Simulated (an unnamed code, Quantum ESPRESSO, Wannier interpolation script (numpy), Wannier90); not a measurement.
# AlRu: intrinsic spin Hall effect, part 2 of 2

Wanted: a Wannier model of AlRu with spin–orbit coupling and its spin Hall conductivity.

Quantum ESPRESSO and Wannier90; PBE, plane waves, spinors with spin–orbit coupling; Wannier interpolation.

So far. Step 2 (SCF on spinors): The run, held to time reversal, converged; its Fermi energy lies at 16.23 eV on this program's zero.

**7. Check of the interpolation**

Level of this step: PBE plane-wave DFT on spinors with spin-orbit coupling, PseudoDojo norm-conserving fully relativistic potentials; Wannier interpolation (Wannier90).

Before any sum the model is held against the path.

w.win

```
(the same file with)
geninterp = true
```

The run is started by

```
$ OMP_NUM_THREADS=1 postw90.x w > geninterp.out
```

Log:

```text
[excerpt: banners, tables of k-points and intermediate centres left out]
                                    SYSTEM
                                    ------
                              Lattice Vectors (Ang)
                    a_1     2.991600   0.000000   0.000000
                    a_2     0.000000   2.991600   0.000000
                    a_3     0.000000   0.000000   2.991600
                   Unit Cell Volume:      26.77383  (Ang^3)
                        Reciprocal-Space Vectors (Ang^-1)
                    b_1     2.100276   0.000000   0.000000
                    b_2     0.000000   2.100276   0.000000
                    b_3     0.000000   0.000000   2.100276
 *----------------------------------------------------------------------------*
 |   Site       Fractional Coordinate          Cartesian Coordinate (Ang)     |
 +----------------------------------------------------------------------------+
 | al   1   0.00000   0.00000   0.00000   |    0.00000   0.00000   0.00000    |
 | ru   1   0.50000   0.50000   0.50000   |    1.49580   1.49580   1.49580    |
 *----------------------------------------------------------------------------*
 *-------------------------------- POSTW90 -----------------------------------*
 |  Number of Wannier Functions               :                26             |
 |  Number of electrons per state             :                 1             |
 |  Scissor shift applied to conduction bands :             0.000             |
 |  Number of valence bands                   :       not defined             |
 |  Fermi energy (eV)                         :             0.000             |
 |  Output verbosity (1=low, 5=high)          :                 1             |
 |  Timing Level (1=low, 5=high)              :                 1             |
[... cut ...]
 |  Global interpolation k-points defined     :                 F             |
 *----------------------------------------------------------------------------*
 *----------------------------------------------------------------------------*
 *------------------------Generic Band Interpolation--------------------------*
 |  Compute Properties at given k-points      :                 T             |
 |  Calculate band gradients                  :                 F             |
 |  Write data into a single file             :                 T             |
 *----------------------------------------------------------------------------*
 *---------------------------------- K-MESH ----------------------------------*
 +----------------------------------------------------------------------------+
 |                    Distance to Nearest-Neighbour Shells                    |
 |                    ------------------------------------                    |
 |          Shell             Distance (Ang^-1)          Multiplicity         |
 |          -----             -----------------          ------------         |
 +----------------------------------------------------------------------------+
 | The b-vectors are chosen automatically                                     |
 | The following shells are used:                       1                     |
 +----------------------------------------------------------------------------+
 |                        Shell   # Nearest-Neighbours                        |
 |                        -----   --------------------                        |
 |                          1               6                                 |
 +----------------------------------------------------------------------------+
 | Completeness relation is fully satisfied [Eq. (B1), PRB 56, 12847 (1997)]  |
 +----------------------------------------------------------------------------+
 |                  b_k Vectors (Ang^-1) and Weights (Ang^2)                  |
 |                  ----------------------------------------                  |
 |            No.         b_k(x)      b_k(y)      b_k(z)        w_b           |
 |            ---        --------------------------------     --------        |
 +----------------------------------------------------------------------------+
 |                           b_k Directions (Ang^-1)                          |
 |                           -----------------------                          |
 |            No.           x           y           z                         |
 |            ---        --------------------------------                     |
 +----------------------------------------------------------------------------+
 Reading restart information from file w.chk :
 written on   at 19:30:12 ... done
 *---------------------------------------------------------------------------*
 |                      Generic Band Interpolation routines                  |
 *---------------------------------------------------------------------------*
 |                                All done.                                  |
 *---------------------------------------------------------------------------*
 *===========================================================================*
 *===========================================================================*
 All done: postw90 exiting
```

Hardware: 1 MPI rank of Arm Neoverse V2, shared host.

Wannier model against the run's bands. The electronic bands at the labelled points (eV, zero at the Fermi level; # counts the bands kept):

```
point     #7     #8     #9    #10    #11    #12   #13   #14
    Γ   0.09   0.09   0.09   0.09   0.30   0.30  5.87  5.87
    X  -1.69  -1.68  -1.57  -1.55   0.42   0.42  2.21  2.23
    M  -1.33  -1.28  -1.25  -1.25  -1.14  -1.14  1.51  1.52
    Γ   0.09   0.09   0.09   0.09   0.30   0.30  5.87  5.87
    R   1.58   1.59   1.59   1.59   2.58   2.58  3.58  3.58
    X  -1.69  -1.68  -1.57  -1.55   0.42   0.42  2.21  2.23
```

The same for DFT:

```
point     #7     #8     #9    #10    #11    #12   #13   #14
    Γ   0.09   0.09   0.09   0.09   0.30   0.30  5.87  5.87
    X  -1.69  -1.69  -1.57  -1.57   0.42   0.42  2.27  2.27
    M  -1.30  -1.30  -1.24  -1.24  -1.13  -1.13  1.51  1.51
    Γ   0.09   0.09   0.09   0.09   0.30   0.30  5.87  5.87
    R   1.60   1.60   1.60   1.60   2.57   2.57  3.75  3.75
    X  -1.69  -1.69  -1.57  -1.57   0.42   0.42  2.27  2.27
```

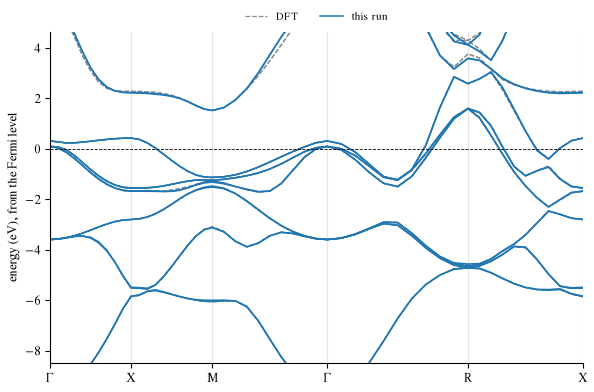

Electronic bands along the path; dashed: DFT.

Read from the output:

```yaml
miss_along_the_path_near_the_fermi_energy_r_m_s: 0.0093 eV
miss_along_the_path_near_the_fermi_energy_largest: 0.0438 eV
```

**8. Berry-phase sums**

Now the model is summed over the zone. Several meshes show the convergence; the finer ones use the symmetry of the state to skip equivalent points.

A script takes Wannier90's subspace and gauge as they are, with no iterations of its own, and reads the exact spin matrices. Pairs of states closer than 0.02 eV are damped in the spin and orbital sums (the key broadening serves the optics alone). Meshes are rounded to multiples of the Wannier mesh, and the results are averaged over the point group, which imposes its zeros and equalities. The key l_leaves_out drops the listed p shells from the orbital operator. 

berry.in

```
seed = w
model = wannier90
reduce_mesh = true
fermi_energy = 16.22778
temperature = 300
threads = 2
electrons = 11
meshes = 35 35 35  70 70 70  105 105 105
outer_window = 6.33 52.15
frozen_window = 6.33 19.23
l_leaves_out = 4  # p shells of the metals
broadening = 0.05
```

The run is started by

```
$ python berry.py berry.in
```

Log:

```text
Wannier interpolation of Berry-phase quantities

 bands 54, functions 26, k-points 125 (5 5 5), neighbours 6
 states in the outer window: 48 to 52; frozen: 12 to 14
 subspace: Omega_I = 23.0568 A^2 [...]; least singular value of the projections 1.75e-01; [...]; share on the trial orbitals 0.9767
 total spread 29.8447 A^2
   n      centre (A)                     spread (A^2)
   1   -0.2655   -0.3734    0.3029     1.1988
   2    0.3148    0.3790    0.2407     1.1939
   3   -0.1146   -0.0735   -0.5298     1.2119
   4    0.0539    0.0340   -0.5424     1.2013
   5    0.5398   -0.0538    0.0709     1.2056
   6   -0.5249    0.0829    0.1285     1.1996
[...]
sums are averaged over 96 operations of the point group (48 with time reversal)
 Fermi level of the model for 11 electrons at 300 K: 16.2086 eV (-19 meV from the typed one)
 model ready after 7 s

 anomalous Hall conductivity at the Fermi level (S/cm)
   mesh            T = 0: yz          zx          xy    |  T: yz          zx          xy       seconds   points summed
   35   35   35          0.0         0.0         0.0  |         0.0         0.0         0.0      29.2     42875
   70   70   70          0.0         0.0         0.0  |         0.0         0.0         0.0      10.2     15000
  105  105  105          0.0         0.0         0.0  |         0.0         0.0         0.0      24.7     35750
 mesh 35 35 35: spin Hall z:xy x:yz y:zx     109.3     109.3     109.3; orbital     995.2     995.2     995.2; Nernst   0.000   0.000   0.000
 mesh 70 70 70: spin Hall z:xy x:yz y:zx     112.9     112.9     112.9; orbital     984.0     984.0     984.0; Nernst   0.000   0.000   0.000
 mesh 105 105 105: spin Hall z:xy x:yz y:zx     113.0     113.0     113.0; orbital     984.2     984.2     984.2; Nernst   0.000   0.000   0.000
 largest part removed by the averaging on the shifted mesh 35 35 35 (noise of model and mesh): ahc 1, shc 9, ohc 44

 at the Fermi level, T = 300 K: states below 11.000, density of states 1.619 /eV a cell
[...]
plasma energies xx yy zz (eV):    7.659    7.659    7.659
[...]
spin Hall conductivity ((hbar/e) S/cm); rows current, columns field
   x         0.0        0.0        0.0
             0.0        0.0      113.0
             0.0     -113.0        0.0
   y         0.0        0.0     -113.0
             0.0        0.0        0.0
           113.0        0.0        0.0
   z         0.0      113.0        0.0
          -113.0        0.0        0.0
             0.0        0.0        0.0
 orbital (atom-centred) Hall conductivity ((hbar/e) S/cm); rows current, columns field
   x         0.0        0.0        0.0
             0.0        0.0      984.2
             0.0     -984.2        0.0
   y         0.0        0.0     -984.2
             0.0        0.0        0.0
           984.2        0.0        0.0
   z         0.0      984.2        0.0
          -984.2        0.0        0.0
             0.0        0.0        0.0
[...]
done after 71 s
```

Elapsed: 72 s, on 2 threads; peak memory 0.4 GiB; 2.3 min of CPU time.

The model follows the run's bands within 1.5 eV of the Fermi energy to 9.3 meV r.m.s. and 44 meV at worst, inside the 50 and 400 meV that were set as limits.

On the meshes from coarse to fine the spin Hall component z:xy at 300 K reads 109, 113 and 113 (hbar/e) S/cm. The last step changes it by under 1 %, so at the Fermi energy the sum has settled for this model.

T = 300 K, mesh [105, 105, 105]. The spin Hall conductivity, z:xy = x:yz = y:zx by shift of the Fermi energy, zero at the neutral filling:

```
shift of the Fermi energy (eV)  spin Hall conductivity, z:xy = x:yz = y:zx ((hbar/e) S/cm)
                         -1.50                                                        -872
                         -1.25                                                        -985
                         -1.00                                                        -370
                         -0.75                                                        -168
                         -0.50                                                        31.7
                         -0.25                                                         150
                          0.00                                                         113
                          0.25                                                          49
                          0.50                                                        12.9
                          0.75                                                        -3.5
                          1.00                                                        -9.2
                          1.25                                                         0.1
                          1.50                                                        54.5
```

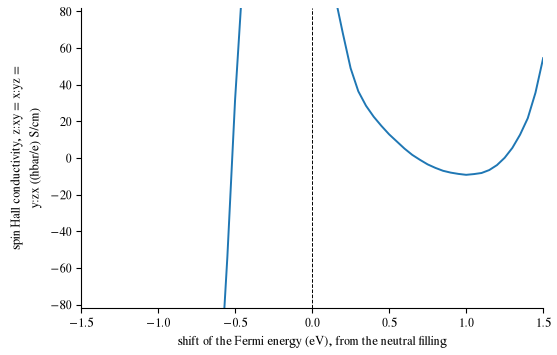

Spin Hall conductivity, z:xy = x:yz = y:zx, plotted against shift of the Fermi energy.

**9. Spin Hall conductivity by postw90**

postw90 gives one component by its own formula, as a check of size and sign.

w.win

```
(the same file with)
berry = true
berry_task = shc
shc_method = qiao
berry_kmesh = 20 20 20
shc_alpha = 1
shc_beta = 2
shc_gamma = 3
kubo_adpt_smr = false
kubo_smr_fixed_en_width = 0.1
fermi_energy_min = 15.2278
fermi_energy_max = 17.2278
fermi_energy_step = 0.1
```

The run is started by

```
$ OMP_NUM_THREADS=1 mpirun -n 2 postw90.x w > shc.out
```

Log:

```text
[excerpt: banners, tables of k-points and intermediate centres left out]
                                    SYSTEM
                                    ------
                              Lattice Vectors (Ang)
                    a_1     2.991600   0.000000   0.000000
                    a_2     0.000000   2.991600   0.000000
                    a_3     0.000000   0.000000   2.991600
                   Unit Cell Volume:      26.77383  (Ang^3)
                        Reciprocal-Space Vectors (Ang^-1)
                    b_1     2.100276   0.000000   0.000000
                    b_2     0.000000   2.100276   0.000000
                    b_3     0.000000   0.000000   2.100276
 *----------------------------------------------------------------------------*
 |   Site       Fractional Coordinate          Cartesian Coordinate (Ang)     |
 +----------------------------------------------------------------------------+
 | al   1   0.00000   0.00000   0.00000   |    0.00000   0.00000   0.00000    |
 | ru   1   0.50000   0.50000   0.50000   |    1.49580   1.49580   1.49580    |
 *----------------------------------------------------------------------------*
 *-------------------------------- POSTW90 -----------------------------------*
 |  Number of Wannier Functions               :                26             |
 |  Number of electrons per state             :                 1             |
 |  Scissor shift applied to conduction bands :             0.000             |
 |  Number of valence bands                   :       not defined             |
 |  Fermi energy     :      21 steps from   15.228 to   17.228 eV             |
 |  Output verbosity (1=low, 5=high)          :                 1             |
 |  Timing Level (1=low, 5=high)              :                 1             |
[... cut ...]
 +----------------------------------------------------------------------------+
 | Completeness relation is fully satisfied [Eq. (B1), PRB 56, 12847 (1997)]  |
 +----------------------------------------------------------------------------+
 |                  b_k Vectors (Ang^-1) and Weights (Ang^2)                  |
 |                  ----------------------------------------                  |
 |            No.         b_k(x)      b_k(y)      b_k(z)        w_b           |
 |            ---        --------------------------------     --------        |
 +----------------------------------------------------------------------------+
 |                           b_k Directions (Ang^-1)                          |
 |                           -----------------------                          |
 |            No.           x           y           z                         |
 |            ---        --------------------------------                     |
 +----------------------------------------------------------------------------+
 Reading restart information from file w.chk :
 written on   at 19:30:12 ... done
 Reading overlaps from w.mmn in get_AA_R
 Reading spin matrices from w.spn in get_SS_R : Created
 Reading spin matrices from w.spn in get_SHC_R : Created
 Reading overlaps from w.mmn in get_SHC_R
 Properties calculated in module  b e r r y
   * Spin Hall Conductivity
     Qiao's SHC (Phys.Rev.B 98.214402)
     Fermi energy scan
 Calculation started
   k-points       wall      diff
 Interpolation grid: 20 20 20
 Using fixed smearing
       fixed smearing width    0.100 eV
 Output data files related to Spin Hall conductivity:
   * w-shc-fermiscan.dat
 All done: postw90 exiting
```

T = 0 K, mesh [20, 20, 20]. Table of spin Hall conductivity, z:xy by shift of the Fermi energy, zero at the Fermi energy typed for the model:

```
shift of the Fermi energy (eV)  spin Hall conductivity, z:xy ((hbar/e) S/cm)
                        -1.000                                          -157
                        -0.900                                          -145
                        -0.800                                          -114
                        -0.700                                          -193
                        -0.600                                          -139
                        -0.500                                          71.6
                        -0.400                                           153
                        -0.300                                           123
                        -0.200                                           106
                        -0.100                                           111
                         0.000                                           134
                         0.100                                          82.3
                         0.200                                          41.4
                         0.300                                          -0.1
                         0.400                                          30.3
                         0.500                                          -156
                         0.600                                          15.3
                         0.700                                          11.1
                         0.800                                         -10.5
                         0.900                                          -5.2
                         1.000                                          19.1
```

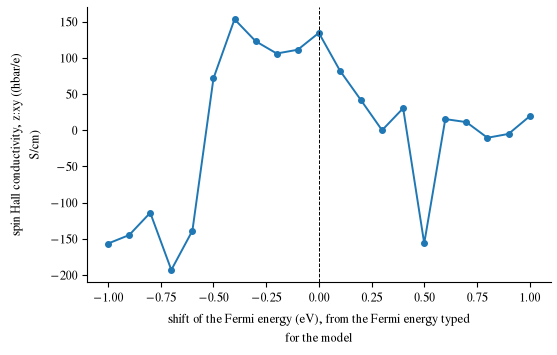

Spin Hall conductivity, z:xy against shift of the Fermi energy.

The scan is centred on the Fermi energy typed for the model. At zero temperature and on this coarse mesh it is a rough check: at zero shift it gives 134, and the dense sum at 300 K gave 113 for this component. The two also damp close pairs of states differently (0.1 and 0.02 eV), which matters where spin–orbit splittings are that small.

**10. Size in conductance quanta**

The volume an atom is 13.39 Å³, and its cube root, d = 2.37 Å, serves as a length scale. One conductance quantum over that length gives (e²/h)/d = 3.874×10⁻⁵ S / 2.37×10⁻⁸ cm = 1635 S/cm. The computed 113 (ħ/e) × S/cm is 0.07 of that. For a sample with a resistivity of 50 μΩ cm (σ = 2×10⁴ S/cm, a value assumed for the example) the spin Hall angle, θ = (2e/ħ) σ_s/σ, would be 2 × 113/20000 = 1.1 %; authors who leave out the factor 2 quote half of that.

**11. What came out**

| Property | Result |
| --- | --- |
| spin Hall conductivity z:xy (spin:current,field) at 300 K | 113 (hbar/e) S/cm |
| orbital Hall conductivity z:xy at 300 K, atom-centred L of d and f shells and p of p-block atoms | 984 (hbar/e) S/cm |
| Wannier functions | 26, miss along the path 9.3 meV r.m.s. near the Fermi energy |

In words: The spin Hall conductivity z:xy is 113 (hbar/e) S/cm. Only the intrinsic part is computed; wherever there are carriers, scattering adds side-jump and skew parts of either sign.

[Logs and program files are shortened in this print: banners, set-up blocks, solver, clock and traceback lines can be left out without a mark of their own.]

[Logs are printed without paths, hosts, clocks, repeated set-up lines and the standing remarks that a program may print on its own settings, such as how far it seeks lower states.]

[Hosts, paths, dates, database ids (printed as entryN), source tags and the programs' standing remarks are cut or masked in the printed files.]

[Where a cell is said to come from a database of computed structures, the database is the Materials Project.]

[Lattice constants of own cells that a recipe calls measured were typed without a cited source.]

[This study's Quantum ESPRESSO runs used version 7.5.]
